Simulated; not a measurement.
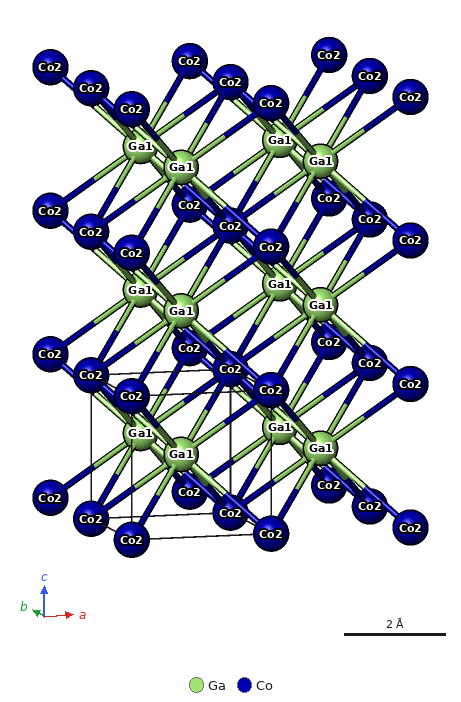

*The structure (ball-and-stick view of the cell of the calculation, repeated 2 × 2 × 3, seen slightly off an axis; atoms are numbered from 1 in the order of the input). An atom can appear more than once, as a periodic image.*

Near neighbours in the periodic cell (some may lie outside the picture): Ga has 8 Co at 2.50 Å; Co has 8 Ga at 2.50 Å.

## Single-point calculation of GaCo

- system: GaCo (Pm-3m, 2 atoms in the cell)
- method: DFT PBE, scalar-relativistic, plane waves, PAW, spin-polarised

The structure derives from an entry of the Crystallography Open Database. Figures and captions count atoms from 1; the log counts them from 0 in places.

## Input file
```yaml
crystal:
  lattice:
    - [2.8831002815, 0.0, 0.0]
    - [0.0, 2.8831002815, 0.0]
    - [0.0, 0.0, 2.8831002815]
  atoms:
    - { symbol: Ga, position: [0.5, 0.5, 0.5] }
    - { symbol: Co, position: [0.0, 0.0, 0.0], spin: 1.5 }
basis:
  ecutwfc: 420
  ecutrho_ratio: 4
kpoints:
  mp_grid: { grid: [12, 12, 12] }
hamiltonian:
  xc: pbe
scf:
  occupations: { method: gaussian, width: 0.05 }
output:
  forces: true
  stress: true
  eigenvalues: true
  populations: true
magnetization:
  spin_polarized: true
```

Machine: 4 threads of Arm Neoverse V1, 24 GiB of memory available, shared host.

Run as:
```bash
dft run input.yaml --threads 4 --pin off --max-ram 9216MiB --backend cpu --events-out ev --progress --plain --runs-dir out
```

## What the program printed
```
Engine: dft, aarch64-unknown-linux-gnu
Pseudopotentials: kind: paw
Pseudopotential: Ga, paw, valence charge 13, recommended cutoff 420 eV (normal), Ga.paw
Pseudopotential: Co, paw, valence charge 17, recommended cutoff 420 eV (normal), Co.paw
Functional definition: PBE
  parameter kappa = 0.804
  parameter beta = 0.06672455060314922
  exchange = pbe_x(kappa = kappa, mu = beta*pi^2/3)
  correlation = pbe_c(beta = beta)
Crystal: 2 atoms, lattice volume = 23.965 Å³
Basis set: ecut = 420 eV, 461 PW (Γ), exchange–correlation on 40×40×40 points (8 copies of the dense FFT grid, shifted against one another)
Bands: 20, of which v1, the nominal top of the filled ones, is band 15 counted from 1 (14 counted from 0)
Symmetry: 48 space group operations
Space group: Pm-3m (ITA 221), of the structure as read, at distance tolerance 2.9e-5 Å
Magnetic group: BNS 221.92 (UNI 1594), of the structure as read, at distance tolerance 2.9e-5 Å
k-points: 84 of 1728
Non-local potential: Ga, projectors of the file, l = 0: 2, l = 1: 2, l = 2: 3, l = 3: 1
Non-local potential: Co, projectors of the file, l = 0: 3, l = 1: 2, l = 2: 3, l = 3: 1
PAW form: soft (Blöchl's): semilocal exchange-correlation on the pseudo side does not see the compensation charge
PAW one-centre angular grid: Ga, 590 points (default); XC on 64 Gauss nodes
PAW one-centre angular grid: Co, 590 points (default); XC on 64 Gauss nodes
Initial density: superposition of atomic densities (chi_scale 0.1, normalization cell)
Starting moments: Σ|m| = 1.5 μB on 1 of 2 sites
Initial wavefunctions: pseudopotential atomic-orbital guess
Functional: x = pbe(κ = 0.804, μ = 0.2195149727645171), c = pbe(β = 0.06672455060314922)
iter 1 solved again at ethr=1.89e-3 eV; its pass at ethr=3.10e-3 eV (dr2=5.66e-1 eV) is discarded
SCF iter   1: F=—  HF=-8908.347128 eV  |F-HF|=—  |Δ(HF+E_count)|=         —  Δρ=1.32e-1 (↑1.32e-1 ↓9.44e-2)  dr2=5.66e-1  dr2_m=2.68e0  M=0.218 μB ∫|m|=0.339 μB  β_m=0.30  ethr=1.89e-3  ⟨swp⟩=1.0  Hψ=18853  notcnv=0
Mixer restart at iter 1: flushing history
preconditioner: auto → none  [metal: Δε(μ)=0.014 eV  Ē_g=14.071 eV  σ=0.050 eV  W_gap=0.16  n_scr=6 (ndim 8)  ℏωp=35.6 eV  f_vac=0.000  D(μ)=1.90/eV (n_scr^D=26)  sad-step TF]
SCF iter   2: F=—  HF=-8908.471899 eV  |F-HF|=—  |Δ(HF+E_count)|=   1.25e-1  Δρ=8.84e-2 (↑7.18e-2 ↓8.84e-2)  dr2=3.84e-1  dr2_m=1.34e0  M=0.216 μB ∫|m|=0.329 μB  β_m=0.60  ethr=1.89e-3  ⟨swp⟩=2.4  Hψ=4956  notcnv=0
SCF iter   3: F=—  HF=-8910.767904 eV  |F-HF|=—  |Δ(HF+E_count)|=    2.30e0  Δρ=1.16e-1 (↑1.16e-1 ↓7.16e-2)  dr2=5.06e0  dr2_m=1.12e-1  M=0.150 μB ∫|m|=0.231 μB  β_m=0.36  ethr=1.28e-3  ⟨swp⟩=3.7  Hψ=8518  notcnv=0  defer=54  recentre
SCF iter   4: F=—  HF=-8909.584589 eV  |F-HF|=—  |Δ(HF+E_count)|=    1.18e0  Δρ=2.11e-2 (↑1.16e-2 ↓2.11e-2)  dr2=5.42e-2  dr2_m=5.37e-2  M=0.179 μB ∫|m|=0.261 μB  β_m=0.42  ethr=1.28e-3  ⟨swp⟩=3.0  Hψ=8562  notcnv=0  defer=125
SCF iter   5: F=—  HF=-8909.678393 eV  |F-HF|=—  |Δ(HF+E_count)|=   9.38e-2  Δρ=6.99e-3 (↑1.21e-3 ↓6.99e-3)  dr2=1.01e-2  dr2_m=2.71e-3  M=0.140 μB ∫|m|=0.204 μB  β_m=0.64  ethr=1.81e-4  ⟨swp⟩=2.9  Hψ=6324  notcnv=0  defer=138
SCF iter   6: F=—  HF=-8909.683468 eV  |F-HF|=—  |Δ(HF+E_count)|=   5.08e-3  Δρ=3.06e-3 (↑2.40e-3 ↓3.06e-3)  dr2=1.07e-4  dr2_m=1.59e-3  M=0.099 μB ∫|m|=0.144 μB  β_m=0.82  ethr=3.37e-5  ⟨swp⟩=2.9  Hψ=6430  notcnv=0  defer=138
SCF iter   7: F=—  HF=-8909.684058 eV  |F-HF|=—  |Δ(HF+E_count)|=   5.90e-4  Δρ=2.46e-3 (↑2.46e-3 ↓8.96e-4)  dr2=5.13e-4  dr2_m=5.94e-4  M=0.081 μB ∫|m|=0.112 μB  β_m=0.91  ethr=3.56e-7  ⟨swp⟩=2.0  Hψ=5998  notcnv=0  defer=138
SCF iter   8: F=—  HF=-8909.684271 eV  |F-HF|=—  |Δ(HF+E_count)|=   2.12e-4  Δρ=1.06e-3 (↑1.06e-3 ↓2.60e-4)  dr2=1.29e-4  dr2_m=9.03e-5  M=0.071 μB ∫|m|=0.096 μB  β_m=0.96  ethr=3.56e-7  ⟨swp⟩=2.0  Hψ=5562  notcnv=0  defer=138
SCF iter   9: F=—  HF=-8909.684293 eV  |F-HF|=—  |Δ(HF+E_count)|=   2.26e-5  Δρ=2.22e-4 (↑2.22e-4 ↓1.75e-4)  dr2=3.63e-7  dr2_m=8.62e-6  M=0.067 μB ∫|m|=0.088 μB  β_m=0.98  ethr=3.56e-7  ⟨swp⟩=2.1  Hψ=4329  notcnv=0  defer=138
SCF iter  10: F=—  HF=-8909.684293 eV  |F-HF|=—  |Δ(HF+E_count)|=   1.10e-7  Δρ=5.48e-5 (↑5.48e-5 ↓2.60e-5)  dr2=1.78e-7  dr2_m=3.53e-7  M=0.065 μB ∫|m|=0.085 μB  β_m=0.99  ethr=1.21e-9  ⟨swp⟩=2.1  Hψ=5931  notcnv=0  defer=138
SCF iter  11: F=—  HF=-8909.684293 eV  |F-HF|=—  |Δ(HF+E_count)|=   2.63e-8  Δρ=1.41e-5 (↑1.26e-5 ↓1.41e-5)  dr2=7.97e-10  dr2_m=3.91e-8  M=0.064 μB ∫|m|=0.084 μB  β_m=0.99  ethr=5.92e-10  ⟨swp⟩=2.1  Hψ=4723  notcnv=0  defer=138
SCF iter  12: F=—  HF=-8909.684293 eV  |F-HF|=—  |Δ(HF+E_count)|=   1.84e-9  Δρ=5.73e-7 (↑1.97e-7 ↓5.73e-7)  dr2=2.97e-11  dr2_m=2.97e-11  M=0.064 μB ∫|m|=0.084 μB  β_m=1.00  ethr=2.66e-12  ⟨swp⟩=2.8  Hψ=6079  notcnv=0  defer=138
SCF iter  13: F=-8909.684293 eV  HF=-8909.684293 eV  |F-HF|=5.09e-11  |Δ(HF+E_count)|=  2.55e-11  Δρ=3.23e-7 (↑2.29e-7 ↓3.23e-7)  dr2=5.58e-11  dr2_m=6.33e-13  M=0.064 μB ∫|m|=0.084 μB  ethr=1.00e-12  ⟨swp⟩=4.7  Hψ=9854  notcnv=0
SCF 1 converged in 13 iterations: F = -8909.684293 eV  dr2 = 5.58e-11
  greatest PAW one-centre occupation: 1.001 electrons in one spin orbital (limit 2), on the Co atom at site 1 (counted from 0), in its partial waves of l = 1
```

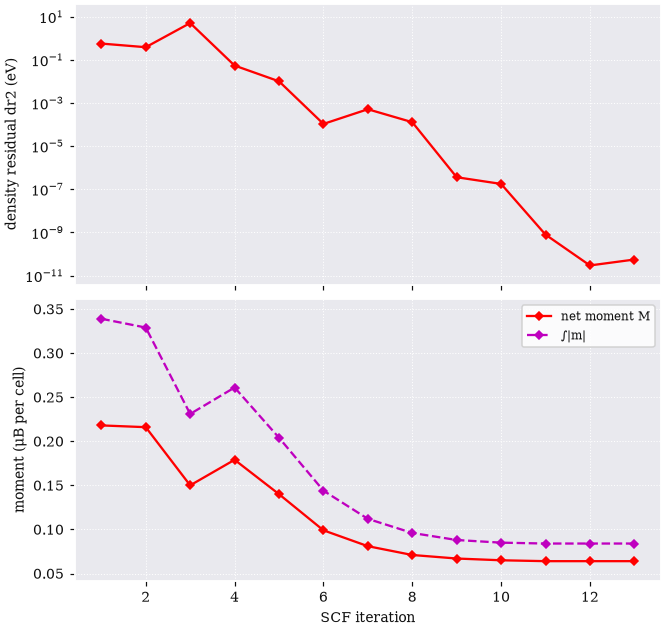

*Convergence of the self-consistent field: density residual dr2 and magnetic moment against the SCF iteration.*

The residual falls unevenly and jumps up by a factor of two or more 2 times on the way down. The net moment goes from 0.2 to 0.1 μB per cell.

```
SCF converged after 13 iterations
Magnetization: 0.0643 μB (15.0321 up, 14.9679 down)
Absolute magnetization: 0.0842 μB (∫|ρ↑−ρ↓|, with the PAW one-centre terms)
Spin contamination: 0.0005 ħ² per cell (⟨S²⟩ above its minimum at these occupations)
Per-site moments (μB) at R_I (Å): [(-0.0028661134148794697, 1.0299457102427898), (0.07383774374775562, 1.0299457102427898)]
Free energy (F): -8909.684293 eV
Harris-Foulkes:  -8909.684293 eV  (|F-HF|=5.09e-11)
Internal energy: -8909.682901 eV  (E = F + TS)
E sigma→0 (E₀):  -8909.683597 eV
Entropy (-TS):   -0.001393 eV (-0.696 meV/atom)
Fermi energy:    16.824331 eV
--- Per-component energies (eV) ---
  E_band       = -219.234320
  E_kinetic    = 573.194001
  E_local      = -4494.913694  (includes V_loc(G=0)·N_el)
  E_nonlocal   = 884.671669
  E_hartree    = 1995.000528
  E_xc         = -228.847429
  E_vxc        = -264.366153  (∫ρ·V_xc dr)
  E_paw        = -3508.491104  (= ΣΔE_a)
  E_vpaw       = -907.820685  (= ΣTr[D̂ρ^β])
  E_aug_tail   = -0.000019  (compensation charges beyond the density's cutoff)
  E_ewald      = -4130.296854
  E_smearing   = -0.001393  (= −TS)
  E_closure    = -0.000000  (closes the sum)
  Σ components = -8909.684293   (vs F -8909.684293, Δ=0.00e0)
--- Forces (eV/Å), atoms counted from 1 ---
  atom   1  Ga    -0.00000000     0.00000000    -0.00000000
  atom   2  Co    -0.00000000     0.00000000    -0.00000000
  max |Σ_I F_I| component: 3.81e-30 eV/Å
--- Stress (GPa, compression-positive) ---
       -0.312347       0.000000       0.000000
       -0.000000      -0.312347       0.000000
        0.000000       0.000000      -0.312347
  P = ⅓ Tr σ = -0.3123 GPa (-3.123 kbar)
--- Band table (eV; the first three rows and the last of 168) ---
  k-point 0 ↑: bands = ["-77.9007", "-41.2080", "-41.2080", "-41.2080", "1.6554", "1.6554", "1.9985", "1.9985", "1.9985", "4.7412", "14.2203", "14.2203", "16.0588", "16.0588", "16.0588", "21.9601", "21.9601", "21.9601", "27.7370", "27.7370"]
  k-point 1 ↑: bands = ["-77.9005", "-41.2105", "-41.2078", "-41.2078", "1.6590", "1.6736", "1.9920", "1.9920", "2.0001", "4.8721", "14.1966", "14.2347", "15.9713", "15.9713", "16.0592", "20.9880", "22.1910", "22.1910", "27.7609", "28.2980"]
  k-point 2 ↑: bands = ["-77.9000", "-41.2174", "-41.2073", "-41.2073", "1.6689", "1.7220", "1.9740", "1.9740", "2.0042", "5.2651", "14.0506", "14.2746", "15.7525", "15.7525", "16.0604", "19.2377", "22.8401", "22.8401", "27.8323", "28.6766"]
  k-point 83 ↓: bands = ["-77.8037", "-41.1510", "-41.1510", "-41.1510", "1.7391", "1.7391", "1.7391", "2.1598", "2.1598", "12.7363", "12.7363", "12.7363", "16.6761", "16.6761", "17.4143", "20.5995", "20.5995", "20.5995", "21.5797", "21.5797"]
--- Löwdin populations: 2 sites ---
  site symbol       q [e]    m [muB]
     0     Ga     13.3878    -0.0057
     1     Co     16.4849     0.0724
  spilling = 0.004242 (of n_electrons = 30.000000)
```

## File populations.tsv
```
# site	symbol	l	j	q_up	q_dn
# orbitals = lowdin
# n_electrons = 30.000000
# spilling = 0.004242
0	Ga	0_4S	-	0.543804	0.545457
0	Ga	1_4P	-	1.155128	1.159099
0	Ga	2_3D	-	4.992106	4.992210
1	Co	0_3S	-	0.981426	0.981457
1	Co	0_4S	-	0.208565	0.209214
1	Co	1_3P	-	2.995628	2.995631
1	Co	2_3D	-	4.093064	4.019965
```

## Key numbers

- outcome: converged
- space group (tolerance 0.01 Å): Pm-3m (221)
- electrons treated: 30
- free energy: −8909.6843 eV
- Fermi energy: 16.824 eV
- gap on the k-point mesh: none (metallic)
- net moment of the cell: 0.06 μB
- integrated absolute moment: 0.08 μB
- pressure: −0.31 GPa
- largest force (length of the vector): under 0.001 eV/Å
- wall time: 2.7 s (CPU time 9.3 s)
- peak memory: 0.37 GiB
